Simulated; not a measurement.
**RbCaH3 (Pm-3m): the dielectric response by several routes**

Aim: the electronic dielectric constant of RbCaH3 (Pm-3m) by perturbation theory and the RPA step of G0W0.

Program: an electronic-structure code. Level of theory: linear response on PBE, plane waves, PAW. Results are calculated unless marked as measured.

## (1) The structure

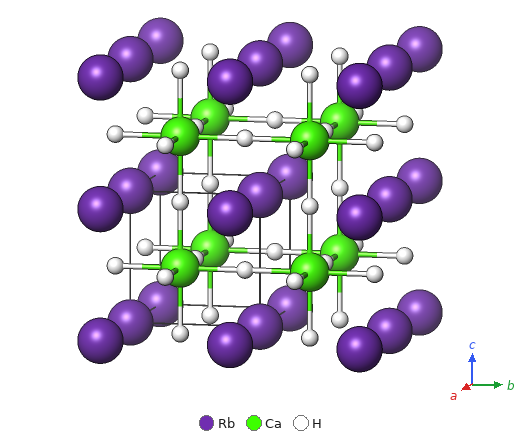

The starting structure, seen slightly off an axis (rubidium purple, calcium green, hydrogen white). 2×2×2 cells are drawn. Some periodic images of atoms are drawn too.

The cell and positions come from the Crystallography Open Database and are kept as given unless a step says otherwise. The default PAW set here is soft_2. Its files were made with PBE.

## (2) Response to a homogeneous field

The response to a uniform field gives ε∞, a yardstick for the screening that GW builds on its mesh.

This step: dielectric response by perturbation theory, PBE, plane waves, PAW.

File input.yaml:

```yaml
crystal:
  lattice:
    - [4.547, 0.0, 0.0]
    - [0.0, 4.547, 0.0]
    - [0.0, 0.0, 4.547]
  atoms:
    - { symbol: Rb, position: [0.0, 0.0, 0.0] }
    - { symbol: Ca, position: [0.5, 0.5, 0.5] }
    - { symbol: H, position: [0.0, 0.5, 0.5] }
    - { symbol: H, position: [0.5, 0.0, 0.5] }
    - { symbol: H, position: [0.5, 0.5, 0.0] }
kpoints:
  mp_grid: { grid: [6, 6, 6] }
hamiltonian:
  xc: pbe
scf:
  occupations: { method: fixed }
dielectric: {}
```

On the command line:

```sh
$ dft run input.yaml --threads 3 --pin off --max-ram 64512MiB --backend cuda --events-out ev --progress --plain --runs-dir out --devices 1 --max-vram 24GiB  # rebuilt from the run's record
```

Numbers of over 12 decimals in the logs are rounded to 6 here.

The log of the run:

```text
GPUs: using 1 of 1 available (devices: 1).
Engine: dft, x86_64-unknown-linux-gnu
Pseudopotentials: kind: paw
Pseudopotential: Rb, paw, valence charge 9, recommended cutoff 420 eV (normal), Rb.paw
Pseudopotential: Ca, paw, valence charge 10, recommended cutoff 420 eV (normal), Ca.paw
Pseudopotential: H, paw, valence charge 1, recommended cutoff 420 eV (normal), H.paw
Functional definition: PBE
  parameter kappa = 0.804
  parameter beta = 0.066725
  exchange = pbe_x(kappa = kappa, mu = beta*pi^2/3)
  correlation = pbe_c(beta = beta)
device memory: the entry about to start is reckoned to put 1.3 GiB on a device that reports 73.0 GiB free (of which the cap on the GPU budget leaves the run 24.0 GiB)
GPU FFT provider: cuFFT
GPU libraries: cuBLAS 13.8.2, cuFFT 12.4.0, cuSOLVER 12.3.4
Crystal: 5 atoms, lattice volume = 94.010 Å³
Basis set: ecut = 420 eV, 1839 PW (Γ), exchange–correlation on 64×64×64 points (8 copies of the dense FFT grid, shifted against one another)
Bands: 16, of which v1, the nominal top of the filled ones, is band 11 counted from 1 (10 counted from 0)
Symmetry: 48 space group operations
k-points: 40 of 216 (irreducible under 8 space group operations, time reversal used)
Non-local potential: Rb, projectors of the file, l = 0: 3, l = 1: 2, l = 2: 2
Non-local potential: Ca, projectors of the file, l = 0: 3, l = 1: 2, l = 2: 2
Non-local potential: H, projectors of the file, l = 0: 2, l = 1: 1
PAW form: soft (Blöchl's): semilocal exchange-correlation on the pseudo side does not see the compensation charge
PAW one-centre angular grid: Rb, 110 points (default); XC on 64 Gauss nodes
PAW one-centre angular grid: Ca, 110 points (default); XC on 64 Gauss nodes
PAW one-centre angular grid: H, 110 points (default); XC on 64 Gauss nodes
Initial density: superposition of atomic densities (neutral atoms: chi_scale 0, normalization atom), corrected by the library's trained network
Initial wavefunctions: pseudopotential atomic-orbital guess
GPU buffer pool allocated for 32768 grid points (all kernels)
GPU transforms: local potential and band sums: pruned to the plane-wave sphere, on 32×32×32
Functional: x = pbe(κ = 0.804, μ = 0.219515), c = pbe(β = 0.066725)
SCF iter   1: F=—  HF=-5133.748947 eV  |F-HF|=—  |Δ(HF+E_count)|=         —  Δρ=9.12e-4  dr2=1.06e-3  ethr=1.77e-3  ⟨swp⟩=4.8  Hψ=3069  notcnv=0  defer=81
preconditioner: auto → Resta (q_TF=auto, 2.142 Å⁻¹)  ε∞=2.6  [insulator: Δε(μ)=3.267 eV  Ē_g=10.601 eV  n_scr=18 (ndim 8)  ℏωp=13.3 eV  f_vac=0.000  ε∞_Penn≈2.6]
SCF iter   2: F=—  HF=-5133.749396 eV  |F-HF|=—  |Δ(HF+E_count)|=   4.49e-4  Δρ=4.82e-4  dr2=2.65e-4  ethr=4.82e-6  ⟨swp⟩=2.8  Hψ=1583  notcnv=0  defer=110
SCF iter   3: F=—  HF=-5133.749437 eV  |F-HF|=—  |Δ(HF+E_count)|=   4.09e-5  Δρ=9.34e-5  dr2=7.57e-6  ethr=1.21e-6  ⟨swp⟩=3.0  Hψ=1003  notcnv=0  defer=113
SCF iter   4: F=—  HF=-5133.749453 eV  |F-HF|=—  |Δ(HF+E_count)|=   1.62e-5  Δρ=1.89e-5  dr2=3.31e-7  ethr=3.44e-8  ⟨swp⟩=2.3  Hψ=791  notcnv=0  defer=78
SCF iter   5: F=—  HF=-5133.749500 eV  |F-HF|=—  |Δ(HF+E_count)|=   4.70e-5  Δρ=4.11e-6  dr2=1.41e-8  ethr=1.50e-9  ⟨swp⟩=2.5  Hψ=916  notcnv=0  defer=47
SCF iter   6: F=—  HF=-5133.749500 eV  |F-HF|=—  |Δ(HF+E_count)|=   4.22e-8  Δρ=5.58e-7  dr2=3.15e-10  ethr=6.42e-11  ⟨swp⟩=2.0  Hψ=837  notcnv=0  defer=47
SCF iter   7: F=-5133.749500 eV  HF=-5133.749500 eV  |F-HF|=1.82e-11  |Δ(HF+E_count)|=   1.23e-9  Δρ=9.03e-8  dr2=6.39e-12  ethr=1.00e-12  ⟨swp⟩=10.0  Hψ=3791  notcnv=0
SCF 1 converged in 7 iterations: F = -5133.749500 eV  dr2 = 6.39e-12
  greatest PAW one-centre occupation: 0.995 electrons in one spin orbital (limit 2), on the Ca atom at site 1 (counted from 0), in its partial waves of l = 0
the response reads at least the filled bands of the reference SCF and the lowest empty band at each k-point, and that SCF's band table does not vouch for those bands. The notice of the band table in this run's record says why
device memory: the entry about to start is reckoned to put 0.1 GiB on a device that reports 70.1 GiB free (of which the cap on the GPU budget leaves the run 24.0 GiB)
device memory: the entry about to start is reckoned to put 0.9 GiB on a device that reports 70.1 GiB free (of which the cap on the GPU budget leaves the run 24.0 GiB)
DFPT response loops at Γ: preconditioner auto → none (the input reference at scf.mixing.eps_inf says where Resta's filter doesn't serve); β = 0.50; Broyden in place of MSR1
SCF converged after 7 iterations
Free energy (F): -5133.749500 eV
Harris-Foulkes:  -5133.749500 eV  (|F-HF|=1.82e-11)
Internal energy: -5133.749500 eV  (E = F + TS)
E sigma→0 (E₀):  -5133.749500 eV
Fermi energy:    1.989693 eV
--- Per-component energies (eV) ---
  E_band       = -260.967255
  E_kinetic    = 510.498078
  E_local      = -1418.981918  (includes V_loc(G=0)·N_el)
  E_nonlocal   = 240.599909
  E_hartree    = 426.815100
  E_xc         = -295.332093
  E_vxc        = -343.548944  (∫ρ·V_xc dr)
  E_paw        = -3477.677790  (= ΣΔE_a)
  E_vpaw       = -103.161111  (= ΣTr[D̂ρ^β])
  E_aug_tail   = -0.003438  (compensation charges beyond the density's cutoff)
  E_ewald      = -1119.667348
  E_smearing   = -0.000000  (= −TS)
  E_closure    = 0.000000  (closes the sum)
  Σ components = -5133.749500   (vs F -5133.749500, Δ=0.00e0)
--- Band table (eV; the first three rows and the last of 40) ---
  k-point 0: bands = [... 7 lower, -7.3382, -0.6736, 1.6455, 1.6455, 8.1865, 8.1865, 8.1865, 9.5347, ... 1 higher]
  k-point 1: bands = [... 7 lower, -7.3352, -0.4550, 1.6681, 1.6979, 8.0438, 8.0438, 8.2515, 8.6113, ... 1 higher]
  k-point 2: bands = [... 7 lower, -7.3292, 0.0987, 1.5727, 1.8095, 7.8064, 7.8064, 8.0142, 8.2931, ... 1 higher]
  k-point 39: bands = [... 7 lower, -7.4557, 1.8076, 1.8076, 1.8076, 6.5216, 6.5216, 6.5216, 7.8657, ... 1 higher]
--- Dielectric response (ions clamped): 1 representative field direction + reference, on 40 of 216 k-points (Σ response iterations 8) ---
  k mesh reduced under 8 symmetry operations, with k and −k counted as one. Each operation leaves every solved perturbation unchanged. A smaller set is not considered because the run solves the response to a homogeneous field
  ε∞ (high-frequency dielectric tensor):
        3.144040     0.000000     0.000000
        0.000000     3.144040     0.000000
       -0.000000     0.000000     3.144040
  Born effective charges Z* (e; rows j = field, columns β = displacement):
    site 0:
         1.12129   -0.00000   -0.00000
         0.00000    1.12129    0.00000
        -0.00000    0.00000    1.12129
    site 1:
         1.79380   -0.00000    0.00000
         0.00000    1.79380    0.00000
         0.00000    0.00000    1.79380
    site 2:
        -1.16794    0.00000    0.00000
        -0.00000   -0.87358    0.00000
         0.00000    0.00000   -0.87358
    site 3:
        -0.87358    0.00000    0.00000
        -0.00000   -1.16794    0.00000
         0.00000    0.00000   -0.87358
    site 4:
        -0.87358    0.00000    0.00000
        -0.00000   -0.87358    0.00000
         0.00000    0.00000   -1.16794
  Z* charge neutrality: 3.030e-5 e pre-enforcement
  k-mesh period / interband length: 27.3 Å / 1.28 Å = 21.24 at k = (0.0000, -0.5000, -0.5000), direct gap 3.281 eV — 14 or more, which is no proof of convergence
```

The job ended after 4.5 s (1 × NVIDIA H100 80GB HBM3 (shared by 3 runs) with 3 threads of AMD EPYC 7R13 (Zen 3), shared host; peak memory 1.1 GiB).

One over ε∞ averages 0.32, somewhat over the quarter of exact exchange in PBE0.

High-frequency dielectric tensor:

```
3.14 0.00 0.00
0.00 3.14 0.00
0.00 0.00 3.14
```

Born effective charge (e), principal values of the symmetric part by kind of site:

| atom | atoms with these values | low | middle | high | mean |
| --- | --- | --- | --- | --- | --- |
| Rb1 | 1 | 1.12 | 1.12 | 1.12 | 1.12 |
| Ca2 | 1 | 1.79 | 1.79 | 1.79 | 1.79 |
| H3 | 3 | -1.17 | -0.87 | -0.87 | -0.97 |

In full for Ca2:

```
1.79 0.00 0.00
0.00 1.79 0.00
0.00 0.00 1.79
```

## (3) RPA screening from the G0W0 run

G0W0 replaces the xc potential by the self-energy, built once from these orbitals. Only a window of levels is corrected, while the sums run over the empty bands that the input names.

This step: G0W0 on PBE, plane waves, PAW.

input.yaml, the sections that differ from step 2:

```yaml
kpoints:
  mp_grid: { grid: [4, 4, 4] }
gw:
  n_empty_bands: 603
  ecut_chi: 200.0
  qp_bands: [v2, c2]
  qp_kpoints: band_edges
  screening: { model: contour_deformation }
# crystal, hamiltonian, scf: as in step 2
# dielectric: removed
```

The log of the run:

```text
GPUs: using 1 of 1 available (devices: 1).
[...]
GPU FFT provider: cuFFT
GPU libraries: cuBLAS 13.8.2, cuFFT 12.4.0, cuSOLVER 12.3.4
Crystal: 5 atoms, lattice volume = 94.010 Å³
Basis set: ecut = 420 eV, 1839 PW (Γ)
Bands: 16, of which v1, the nominal top of the filled ones, is band 11 counted from 1 (10 counted from 0)
[... 1 set-up line as in the run before ...]
[...]
k-points: 10 of 64
[...]
1    13      7.9183    -6.3700    -5.1986   -13.2742  0.7687     9.7026     9.6239  root
[...]
9    10      1.8078   -14.4735     2.1500   -10.6545  0.7606     0.0758     0.1387  root
     9    11      1.8078   -14.4735     2.1500   -10.6545  0.7606     0.0758     0.1387  root
     9    12      6.5215    -5.4440    -4.1675   -10.7956  0.7979     7.7316     7.7057  root
     9    13      6.5215    -5.4440    -4.1675   -10.7956  0.7979     7.7316     7.7057  root
[key lines of the parts left out:]
SCF converged after 6 iterations
Free energy (F): -5133.749242 eV
Fermi energy:    1.989825 eV
```

It took 18 s on 1 × NVIDIA H100 80GB HBM3 (shared by 3 runs) with 3 threads; peak memory 1.9 GiB.

Numbers from this step:

| Quantity | Value |
| --- | --- |
| bands summed | 614 |
| RPA ε∞ on this mesh (eigenvalues) | 2.876, 2.876, 2.876 |
| plane waves in the screening matrix | 619 |
| G0W0 gap on the mesh | 5.738 eV |
| k of the valence top | 0, 0, -0.5 |
| k of the conduction bottom | 0, -0.5, -0.5 |
| starting gap on the mesh | 3.281 eV |
| least direct G0W0 gap on the computed points | 5.789 eV |

The gap on the mesh goes from 3.28 eV to 5.74 eV, a correction of +2.46 eV, though a band edge has moved to another state.

Mean over the mesh in bins of 0.25 1/Å. The static inverse dielectric function, diagonal by length of q+G:

| length of q+G (Å⁻¹) | static inverse dielectric function, diagonal |
| --- | --- |
| 0.35 | 0.374 |
| 0.80 | 0.455 |
| 1.24 | 0.551 |
| 1.79 | 0.670 |
| 2.50 | 0.803 |
| 3.01 | 0.871 |
| 3.52 | 0.913 |
| 4.00 | 0.938 |
| 4.50 | 0.955 |
| 5.00 | 0.967 |
| 5.74 | 0.979 |
| 6.25 | 0.985 |
| 6.75 | 0.990 |
| 7.18 | 0.993 |

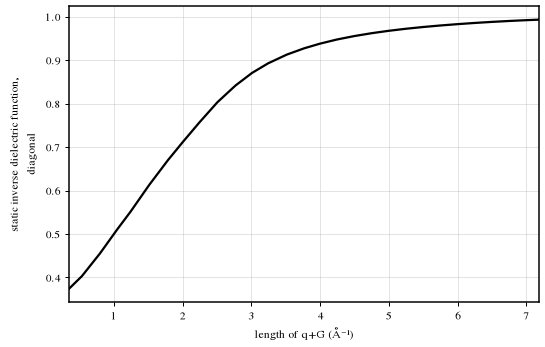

Static inverse dielectric function, diagonal, plotted against length of q+G.

## (4) The values together

Times are wall times on 1 × NVIDIA H100 80GB HBM3 (shared by 3 runs) with 3 threads of AMD EPYC 7R13 (Zen 3), shared host, good to a factor of about two.

| method | mesh | ε∞, low | middle | high | mean | time |
| --- | --- | --- | --- | --- | --- | --- |
| perturbation theory (local fields and xc kernel) | 6×6×6 | 3.14 | 3.14 | 3.14 | 3.14 | 4.5 s |
| RPA with local fields, on the GW mesh | 4×4×4 | 2.88 | 2.88 | 2.88 | 2.88 | 18 s |

## (5) Summary of results

```yaml
perturbation_theory_local_fields_and_xc_kernel: 3.14, 3.14, 3.14
rpa_with_local_fields_on_the_gw_mesh: 2.88, 2.88, 2.88
```

Mean Born effective charge: Rb1 1.12, Ca2 1.79, H3 -0.97 e. The RPA values on the 4×4×4 mesh average 0.91 times those of perturbation theory (means 2.88 and 3.14). Without the xc kernel RPA should lie a little lower, as the mean does. PBE usually puts the gap too low, which tends to raise ε∞. Ions are clamped, so the lattice part of the static constant is not in these numbers.

[Paths, hosts, dates, memory and timing lines, banners, echoed tables and standing remarks are left out of the program output.]

[Logs are printed without paths, hosts, clocks, repeated set-up lines and the standing remarks that a program may print on its own settings, such as how far it seeks lower states.]

[Runs of the session that timed out or met a known fault of the program may be left out.]

[Cells called generated may have been cut or substituted from an entry of the Crystallography Open Database or the Materials Project.]

[Hosts, paths, dates, database ids (printed as entryN), source tags and the programs' standing remarks are cut or masked in the printed files.]
